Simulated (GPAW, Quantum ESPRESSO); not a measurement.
# Core-hole calculation of the Ti K edge in NaTiO2 (R-3m)

What does one-electron theory with a core hole give for the Ti K edge of NaTiO2 (R-3m)?

Program: GPAW 26.7.0. Level of theory: X-ray absorption from dipole matrix elements to empty bands, plane-wave PAW LDA. Results are calculated unless marked as measured.

**1. The structure**

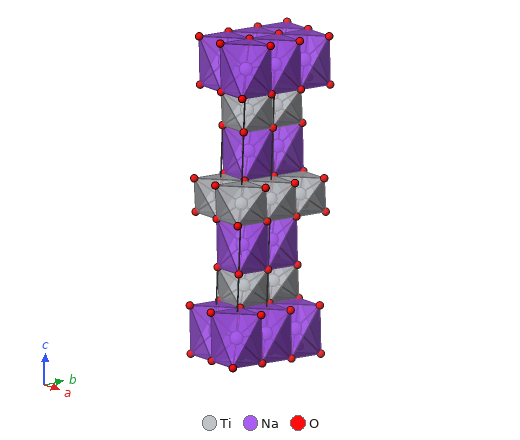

The cell as given, slightly off an axis (titanium light grey, sodium purple, oxygen red). 1×2×1 cells are drawn. This picture shows the conventional cell, with its axes. Some periodic images of atoms are drawn too.

Structure file:

```xyz
4
Lattice="1.5066 0.8698 5.3990 -1.5066 0.8698 5.3990 0.0000 -1.7397 5.3990" Properties=species:S:1:pos:R:3 pbc="T T T"
Ti    0.0000    0.0000    8.0986
Na    0.0000    0.0000    0.0000
O     0.0000    0.0000    3.8257
O     0.0000    0.0000   12.3714
```

**2. The field without a hole**

The ground state comes first: it tells whether the system has a gap, which decides how the excited electron is treated.

The input, scf.py:

```python
import numpy as np
from ase import Atoms
from ase.parallel import parprint, paropen
from gpaw import GPAW, PW, FermiDirac, Mixer, MixerDif, setup_paths
from gpaw.test import gen
setup_paths.insert(0, '.')
gen('Ti', name='nch1s', xcname='LDA', corehole=(1, 0, 0), write_xml=True)
from gpaw.mpi import world
world.barrier()

atoms = Atoms('TiNaO2',
    cell=[[1.50659145, 0.86983098, 5.39904549],
     [-1.50659145, 0.86983098, 5.39904549],
     [0, -1.73966196, 5.39904549]],
    scaled_positions=[[0.5, 0.5, 0.5],
     [0, 0, 0],
     [0.23619639, 0.23619639, 0.23619639],
     [0.76380361, 0.76380361, 0.76380361]],
    pbc=True)
atoms.calc = calc = GPAW(legacy_gpaw=True, mode=PW(500, force_complex_dtype=True), xc='LDA', setups={0: 'nch1s'},
    kpts={'size': (10, 10, 10), 'gamma': True}, occupations=FermiDirac(0.05),
    charge=0, mixer=Mixer(0.1, 5, 50), maxiter=150,
    convergence={'density': 0.0001, 'eigenstates': 1e-6}, txt='scf.txt')
energy = atoms.get_potential_energy() + calc.get_reference_energy()
ef = calc.get_fermi_level()
out = dict(energy=energy, fermi=ef, forces=atoms.get_forces().tolist())
parprint(f'all-electron energy {energy:.4f} eV, Fermi level {ef:.4f} eV')
ev = np.array([[calc.get_eigenvalues(k, s) for k in range(len(calc.get_ibz_k_points()))] for s in range(calc.get_number_of_spins())])
out['homo'], out['lumo'], out['counts'] = ev[ev < ef].max(), ev[ev > ef].min(), sorted(set((ev < ef).sum((0, 2)).tolist()))
out['filled'] = (ev[:, 0] < ef).sum(1).tolist()
import json
with paropen('out.json', 'w') as f:
    json.dump(out, f)
```

On the command line:

```bash
$ OMP_NUM_THREADS=1 mpirun -n 4 gpaw python scf.py
```

Numbers of over 12 decimals in the logs are rounded to 6 here.

What it wrote:

```text
Input parameters:
  convergence: {density: 0.0001,
                eigenstates: 1e-06}
  kpts: {gamma: True,
         size: (10, 10, 10)}
  maxiter: 150
  mixer: {backend: pulay,
          beta: 0.1,
          method: separate,
          nmaxold: 5,
          weight: 50}
  mode: {ecut: 500.0,
         force_complex_dtype: True,
         name: pw}
  occupations: {fixmagmom: False,
                name: fermi-dirac,
                width: 0.05}
  setups: {0: nch1s}

Initialize ...

[... PAW data sets ...]

Reference energy: -31628.473734  # eV

Spin-paired calculation

[... convergence settings ...]
Symmetries present (total): 12
  [... symmetry matrices ...]

1000 k-points: 10 x 10 x 10 Monkhorst-Pack grid + [1/20,1/20,1/20]
116 k-points in the irreducible part of the Brillouin zone
       k-points in crystal coordinates                weights
   0:     0.00000000    0.00000000    0.00000000          1/1000
   1:     0.10000000    0.00000000   -0.10000000          6/1000
   2:     0.10000000    0.00000000    0.00000000          6/1000
   3:     0.10000000    0.10000000   -0.10000000          6/1000
   4:     0.10000000    0.10000000    0.00000000          6/1000
   5:     0.10000000    0.10000000    0.10000000          2/1000
   6:     0.20000000   -0.10000000   -0.10000000          6/1000
   7:     0.20000000    0.00000000   -0.20000000          6/1000
   8:     0.20000000    0.00000000   -0.10000000         12/1000
   9:     0.20000000    0.00000000    0.00000000          6/1000
          ...
 115:     0.50000000    0.50000000    0.50000000          1/1000

Wave functions: Plane wave expansion
  Cutoff energy: 500.000 eV
  Number of coefficients (min, max): 1046, 1124
  Pulay-stress correction: 0.000000 eV/Ang^3 (de/decut=0.000000)
  Using FFTW library
  Wavefunction extrapolation:
    Improved wavefunction reuse through dual PAW basis

Occupation numbers: Fermi-Dirac:
  width: 0.0500  # eV

Eigensolver
   Davidson(niter=2)

Densities:
  Coarse grid: 30*30*30 grid
  Fine grid: 60*60*60 grid
  Total Charge: 0.000000

Density mixing:
  Method: separate
  Backend: pulay
  Linear mixing parameter: 0.1
  old densities: 5
  Width of damping distribution: 1.1
  Damping of long wavelength oscillations: 50

[... Hamiltonian set-up ...]
Number of atoms: 4
Number of atomic orbitals: 28
Number of bands in calculation: 23
Number of valence electrons: 31
Bands to converge: occupied

... initialized

Initializing position-dependent things.

Density initialized from atomic densities
Creating initial wave functions:
  23 bands from LCAO basis set

       O

       Ti

       O

       Na

Atomic positions and initial magnetic moments

Positions:
   0 Ti     0.000000    0.000000    8.098568    ( 0.0000,  0.0000,  0.0000)
   1 Na     0.000000    0.000000    0.000000    ( 0.0000,  0.0000,  0.0000)
   2 O     -0.000000    0.000000    3.825705    ( 0.0000,  0.0000,  0.0000)
   3 O     -0.000000   -0.000000   12.371431    ( 0.0000,  0.0000,  0.0000)

Unit cell:
           periodic     x           y           z      points  spacing
  1. axis:    yes    1.506591    0.869831    5.399045    30     0.0859
  2. axis:    yes   -1.506591    0.869831    5.399045    30     0.0859
  3. axis:    yes    0.000000   -1.739662    5.399045    30     0.0859

  Lengths:   5.672399   5.672399   5.672399
  Angles:   30.805261  30.805261  30.805261

Effective grid spacing dv^(1/3) = 0.1163

iter:   1   -33.165494
iter:   2   -31.513170   -1.27  -1.05
iter:   3   -30.380139   -1.11  -1.17
iter:   4   -30.362244   -2.59  -1.48
iter:   5   -30.303449   -1.91  -1.50
iter:   6   -30.273513   -2.56  -2.09
iter:   7   -30.270393   -3.01  -2.34
iter:   8   -30.269868c  -3.64  -2.72
iter:   9   -30.268967c  -4.08  -2.78
iter:  10   -30.268938c  -5.49  -3.60
iter:  11   -30.268929c  -6.77c -3.65
iter:  12   -30.268925c  -6.51c -3.73
iter:  13   -30.268922c  -6.90c -4.00
iter:  14   -30.268924c  -7.35c -4.08c

Converged after 14 iterations.

Dipole moment: (0.000000, -0.000000, 0.000000) |e|*Ang

Energy contributions relative to reference atoms: (reference = -31628.473734)

Kinetic:        +22.776493
Potential:      -23.882173
External:        +0.000000
XC:             -29.141578
Entropy (-ST):   -0.019615
Local:           -0.011858
SIC:             +0.000000
--------------------------
Free energy:    -30.278731
Extrapolated:   -30.268924

Showing only first 2 kpts
 Kpt  Band  Eigenvalues  Occupancy
  0    13      3.80091    2.00000
  0    14      3.80091    2.00000
  0    15      7.69185    0.09323
  0    16      7.69187    0.09319

  1    13      3.33169    2.00000
  1    14      3.56877    2.00000
  1    15      7.75460    0.02749
  1    16      7.95685    0.00049

Fermi level: 7.54094

No gap
No difference between direct/indirect transitions

Forces in eV/Ang:
  0 Ti    0.00000    0.00000   -0.00000
  1 Na    0.00000    0.00000    0.00000
  2 O     0.00000    0.00000   -0.12947
  3 O     0.00000   -0.00000    0.12947
Scalar-relativistic atomic LDA calculation for Ti (Titanium, Z=22)
Core hole in 1s state (1s occupation: 2.0)
600 radial gridpoints.
|------------------------------------------------|
|------------------------------------------------|
[... the atom generator's iteration count ...]

Energy contributions:
-------------------------
Kinetic:     +858.169401
XC:           -40.035523
Potential:  -1669.760805
-------------------------
Total:       -851.626927

state      eigenvalue         ekin         rmax
-----------------------------------------------
1s^2.0 :  -178.412898   235.142209        0.046
2s^2.0 :   -19.674824    40.676506        0.270
2p^6.0 :   -16.315972    39.591103        0.219
3s^2.0 :    -2.287902     8.427789        0.869
3p^6.0 :    -1.425558     7.161594        0.900
3d^2.0 :    -0.164024     3.704740        0.977
4s^2.0 :    -0.168799     0.875365        2.882
4p^0.0 :    -0.056429     0.465286        3.811
-----------------------------------------------
(units: Bohr and Hartree)

Generating PAW setup
Kinetic energy of the core from tauc = 793.509929
Cutoffs:
rc(s)=2.400
rc(p)=2.000
rc(d)=2.000
rc(vbar)=1.800
rc(comp)=2.300
rc(nct)=2.400

Kinetic energy of the core states: 789.184048
Charge: 0.0
Core electrons: 10.0
Valence electrons: 12.0
Pseudo-core charge: 0.000001
Shape function alpha=1.890
Pseudo-electron charge 6.382666
state    eigenvalue         norm
--------------------------------
3s(2) :    -2.287902     0.302066
4s(2) :    -0.168799     0.990650
3p(6) :    -1.425558     0.436626
4p(0) :    -0.056429     0.981035
3d(2) :    -0.164024     0.588737
*d    :     0.835976
--------------------------------

Diagonalizing with gridspacing h=0.050

state   all-electron     PAW
-------------------------------
3s:      -2.287902    -2.288205
3p:      -1.425558    -1.426242
3d:      -0.164024    -0.164519
*f:                    0.065395
-------------------------------
all-electron energy -31658.7427 eV, Fermi level 7.5409 eV
```

Run time: 45 s. Hardware: 4 MPI ranks of Arm Neoverse V1, shared host; peak memory 0.23 GiB.

The mesh shows no gap, so the system is treated as a metal and the core electron is put at the Fermi level (neutral cell).

**3. Spectrum without a core hole, Ti atom 1**

Without a hole the spectrum is the empty density of states of the right symmetry on the absorber, weighted by matrix elements. It needs only the small cell and serves as the baseline. The data set with a hole of occupation 0 only carries the core orbital.

The absorber has 6 O at 2.07 Å (octahedral, site symmetry -3m).

The input, xas.py:

```python
import numpy as np
from ase import Atoms
from ase.parallel import parprint, paropen
from gpaw import GPAW, PW, FermiDirac, Mixer, MixerDif, setup_paths
from gpaw.test import gen
setup_paths.insert(0, '.')
gen('Ti', name='nch1s', xcname='LDA', corehole=(1, 0, 0), write_xml=True)
from gpaw.mpi import world
world.barrier()

atoms = Atoms('TiNaO2',
    cell=[[1.50659145, 0.86983098, 5.39904549],
     [-1.50659145, 0.86983098, 5.39904549],
     [0, -1.73966196, 5.39904549]],
    scaled_positions=[[0.5, 0.5, 0.5],
     [0, 0, 0],
     [0.23619639, 0.23619639, 0.23619639],
     [0.76380361, 0.76380361, 0.76380361]],
    pbc=True)
atoms.calc = calc = GPAW(legacy_gpaw=True, mode=PW(500, force_complex_dtype=True), xc='LDA', setups={0: 'nch1s'},
    kpts={'size': (13, 13, 13), 'gamma': True}, occupations=FermiDirac(0.1),
    charge=0, mixer=Mixer(0.1, 5, 50), maxiter=150,
    convergence={'density': 0.0001, 'eigenstates': 1e-6}, txt='scf.txt')
energy = atoms.get_potential_energy() + calc.get_reference_energy()
ef = calc.get_fermi_level()
out = dict(energy=energy, fermi=ef, forces=atoms.get_forces().tolist())
parprint(f'all-electron energy {energy:.4f} eV, Fermi level {ef:.4f} eV')
ev = np.array([[calc.get_eigenvalues(k, s) for k in range(len(calc.get_ibz_k_points()))] for s in range(calc.get_number_of_spins())])
out['homo'], out['lumo'], out['counts'] = ev[ev < ef].max(), ev[ev > ef].min(), sorted(set((ev < ef).sum((0, 2)).tolist()))
out['filled'] = (ev[:, 0] < ef).sum(1).tolist()

from ase.units import Ha
from gpaw.xas import dipole_matrix_elements
nb = int(calc.get_number_of_electrons() / 2) + 34
top = nb
nscf = calc.fixed_density(kpts={'size': (10, 10, 10), 'gamma': True},
    convergence={'eigenstates': 1.0}, txt='nscf.txt')
nscf.diagonalize_full_hamiltonian(nbands=nb)
cell = atoms.cell.array
ops = [cell.T @ U.T @ np.linalg.inv(cell.T) for U in nscf.wfs.kd.symmetry.op_scc]
E = np.arange(-25, 34, 0.1)
fwhm = np.interp(E, [4, 25], [0.94, 3.5])
Y, X, zero, highest = 0, 0, 1e9, 1e9
for spin in range(nscf.get_number_of_spins()):
    wfs = nscf.wfs
    mine = wfs.bd.get_slice()  # this rank's bands
    A = dipole_matrix_elements(wfs.setups[0])
    eps = np.zeros((wfs.kd.nibzkpts, nb))
    d = np.zeros((3, A.shape[1], wfs.kd.nibzkpts, nb), complex)
    for kpt in wfs.kpt_u:
        if kpt.s == spin and 0 in kpt.P_ani:
            eps[kpt.k, mine] = kpt.eps_n * Ha
            d[:, :, kpt.k, mine] = (kpt.weight * wfs.nspins / 2) ** 0.5 * np.inner(A, kpt.P_ani[0])
    world.sum(eps)
    world.sum(d)
    T = np.einsum('amkn,bmkn->abkn', d, d.conj()).real
    T = sum(np.einsum('ai,ijkn,bj->abkn', R, T, R) for R in ops) / len(ops)
    empty = eps > ef
    zero, highest = min(zero, eps[empty].min()), min(highest, eps[:, top - 1].min())
    lines = [(eps, T, empty)] if spin == 0 else lines + [(eps, T, empty)]
for eps, T, empty in lines:
    f = np.einsum('aakn->akn', T).reshape(3, -1)
    x = eps.ravel() - zero
    w = np.interp(x, E, fwhm) / 2.35482
    g = np.exp(-0.5 * ((E[:, None] - x) / w) ** 2) / (w * (2 * np.pi) ** 0.5)
    Y = Y + (f * empty.ravel()) @ g.T
    X = X + (f * ~empty.ravel()) @ g.T
out.update(E=E.round(2).tolist(), xas=Y.tolist(), xes=X.tolist(), zero=zero, valid=highest - zero, nk=len(eps), nb=nb)
for i in range(0, len(E), 10):
    parprint(f'{E[i]:7.2f}', *(f'{v:10.3e}' for v in Y[:, i]))
import json
with paropen('out.json', 'w') as f:
    json.dump(out, f)
```

On the command line:

```bash
$ OMP_NUM_THREADS=1 mpirun -n 4 gpaw python xas.py
```

What it wrote:

```text
Input parameters:
  convergence: {density: 0.0001,
                eigenstates: 1e-06}
  kpts: {gamma: True,
         size: (13, 13, 13)}
  maxiter: 150
  mixer: {backend: pulay,
          beta: 0.1,
          method: separate,
          nmaxold: 5,
          weight: 50}
  mode: {ecut: 500.0,
         force_complex_dtype: True,
         name: pw}
  occupations: {fixmagmom: False,
                name: fermi-dirac,
[...]
*d    :     0.835976
--------------------------------

Diagonalizing with gridspacing h=0.050

state   all-electron     PAW
-------------------------------
3s:      -2.287902    -2.288205
3p:      -1.425558    -1.426242
3d:      -0.164024    -0.164519
*f:                    0.065395
-------------------------------
all-electron energy -31658.7447 eV, Fermi level 7.5233 eV
[...]
32.00  7.049e-07  7.049e-07  5.033e-07
  33.00  5.689e-07  5.689e-07  4.809e-07
[key lines of the parts left out:]
Converged after 14 iterations.
Dipole moment: (0.000000, -0.000000, 0.000000) |e|*Ang
Free energy:    -30.307859
Fermi level: 7.52329
```

The job ended after 3.5 min (4 MPI ranks; peak memory 0.44 GiB).

The Ti K spectrum, Ti atom 1, no core hole (energy from the lowest empty level; intensity scaled to a mean of 1 over the first 20 eV; polarised curves are means over the symmetry-equivalent atoms):

```csv
E (eV),isotropic,ε ⊥ c,ε ∥ c
-2.0,0.00,0.00,0.00
-0.5,0.01,0.01,0.00
1.0,0.03,0.04,0.01
2.5,0.13,0.09,0.21
4.0,0.08,0.09,0.05
5.5,0.42,0.44,0.39
7.0,0.65,0.50,0.93
8.5,0.97,0.96,1.00
10.0,0.55,0.60,0.45
11.5,0.64,0.66,0.60
13.0,1.32,1.12,1.74
14.5,2.48,2.14,3.16
16.0,2.31,2.62,1.70
17.5,2.13,2.84,0.71
19.0,1.41,1.66,0.90
20.5,1.16,0.93,1.62
22.0,1.33,0.83,2.34
23.5,1.28,0.88,2.08
25.0,1.19,1.07,1.42
26.5,1.28,1.34,1.17
28.0,1.37,1.52,1.08
29.5,1.40,1.60,1.00
31.0,1.43,1.62,1.04
```

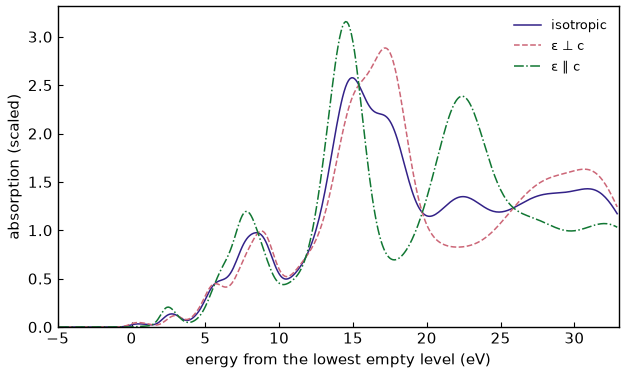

The Ti K edge, Ti atom 1, no core hole: main maxima at 8.5, 15.0 and 22.5 eV.

Main maxima below 30 eV (height): 2.7 eV (0.14), 8.5 eV (0.97), 15.0 eV (2.58) and 22.5 eV (1.35). A K edge sees empty p states. The first eV above the zero hold little dipole weight, as the lowest empty bands are of d character; the main edge, of 4p character, rises through 0.6 near 11 eV above the zero.

The same matrix elements for filled bands give the Ti K emission of Ti atom 1 (ground-state approximation; energy from the lowest empty level, largest value 1):

```csv
E (eV),emission
-24.0,0.01
-22.5,0.00
-21.0,0.00
-19.5,0.70
-18.0,0.03
-16.5,0.00
-15.0,0.00
-13.5,0.00
-12.0,0.00
-10.5,0.00
-9.0,0.00
-7.5,0.14
-6.0,0.64
-4.5,0.69
-3.0,0.00
-1.5,0.00
0.0,0.00
1.5,0.00
3.0,0.00
```

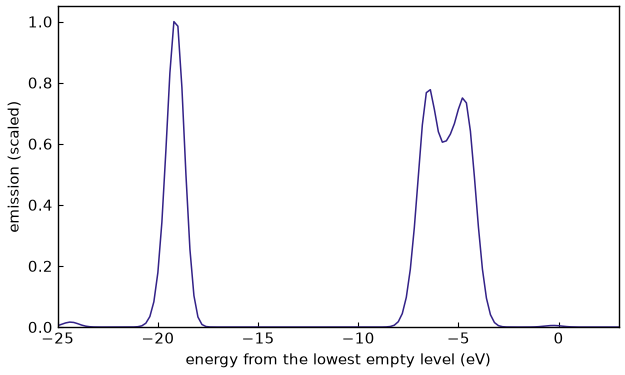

X-ray emission from the filled bands.

Emission maxima: -19.2 eV (1.00), -6.4 eV (0.78) and -4.8 eV (0.75).

**4. Supercell without a hole, the energy reference**

The photon energy needs a difference of total energies, so the cell and mesh of the coming hole run are first run without a hole.

scf.py: that of step 2 with these lines changed.

```diff
@@ -10,13 +10,25 @@
 
-atoms = Atoms('TiNaO2',
-    cell=[[1.50659145, 0.86983098, 5.39904549],
-     [-1.50659145, 0.86983098, 5.39904549],
-     [0, -1.73966196, 5.39904549]],
+atoms = Atoms('Ti4Na4O8',
+    cell=[[-3.0131829, 5.21898588, 0],
+     [-3.0131829, -5.21898588, 0],
+     [0, 3.47932392, 5.39904549]],
     scaled_positions=[[0.5, 0.5, 0.5],
+     [0.5, 0, 0.5],
+     [0, 0, 0.5],
+     [0, 0.5, 0.5],
      [0, 0, 0],
-     [0.23619639, 0.23619639, 0.23619639],
-     [0.76380361, 0.76380361, 0.76380361]],
+     [0, 0.5, 0],
+     [0.5, 0.5, 0],
+     [0.5, 0, 0],
+     [0.76380361, 0.23619639, 0.70858917],
+     [0.76380361, 0.73619639, 0.70858917],
+     [0.26380361, 0.73619639, 0.70858917],
+     [0.26380361, 0.23619639, 0.70858917],
+     [0.23619639, 0.76380361, 0.29141083],
+     [0.23619639, 0.26380361, 0.29141083],
+     [0.73619639, 0.26380361, 0.29141083],
+     [0.73619639, 0.76380361, 0.29141083]],
     pbc=True)
 atoms.calc = calc = GPAW(legacy_gpaw=True, mode=PW(500, force_complex_dtype=True), xc='LDA', setups={0: 'nch1s'},
-    kpts={'size': (10, 10, 10), 'gamma': True}, occupations=FermiDirac(0.05),
+    kpts={'size': (4, 4, 4), 'gamma': True}, occupations=FermiDirac(0.1),
     charge=0, mixer=Mixer(0.1, 5, 50), maxiter=150,
```

On the command line:

```bash
$ OMP_NUM_THREADS=1 mpirun -n 4 gpaw python scf.py
```

What it wrote:

```text
Input parameters:
  convergence: {density: 0.0001,
                eigenstates: 1e-06}
  kpts: {gamma: True,
         size: (4, 4, 4)}
  maxiter: 150
  mixer: {backend: pulay,
          beta: 0.1,
          method: separate,
          nmaxold: 5,
          weight: 50}
  mode: {ecut: 500.0,
         force_complex_dtype: True,
         name: pw}
  occupations: {fixmagmom: False,
                name: fermi-dirac,
[...]
4s(2) :    -0.168799     0.990650
3p(6) :    -1.425558     0.436626
4p(0) :    -0.056429     0.981035
3d(2) :    -0.164024     0.588737
*d    :     0.835976
--------------------------------

Diagonalizing with gridspacing h=0.050

state   all-electron     PAW
-------------------------------
3s:      -2.287902    -2.288205
3p:      -1.425558    -1.426242
3d:      -0.164024    -0.164519
*f:                    0.065395
-------------------------------
all-electron energy -126634.9832 eV, Fermi level 7.5123 eV
[key lines of the parts left out:]
Converged after 16 iterations.
Dipole moment: (0.000000, 0.000000, 0.000000) |e|*Ang
Free energy:   -121.232097
Fermi level: 7.51233
```

Elapsed: 70 s, on 4 MPI ranks; peak memory 0.36 GiB; 4.7 min of CPU time.

Reference energy: -126634.983 eV with the cores included.

[end of part 1 of 2]

[Banner, clock and machine lines of the logs are left out without a mark of their own.]

[Logs are printed without paths, hosts, clocks, repeated set-up lines and the standing remarks that a program may print on its own settings, such as how far it seeks lower states.]

[Hosts, paths, dates, database ids (printed as entryN), source tags and the programs' standing remarks are cut or masked in the printed files.]

[Lists of maxima count a maximum above −3 eV only where it reaches 4 % of the highest in the window and stands out from its surroundings by 2 % of it (1.5 % where it reaches 55 %); shoulders and weaker maxima are passed over, and of the rest the first, up to two pre-edge ones and the few strongest are named.]

[This study's Quantum ESPRESSO runs used version 7.5.]
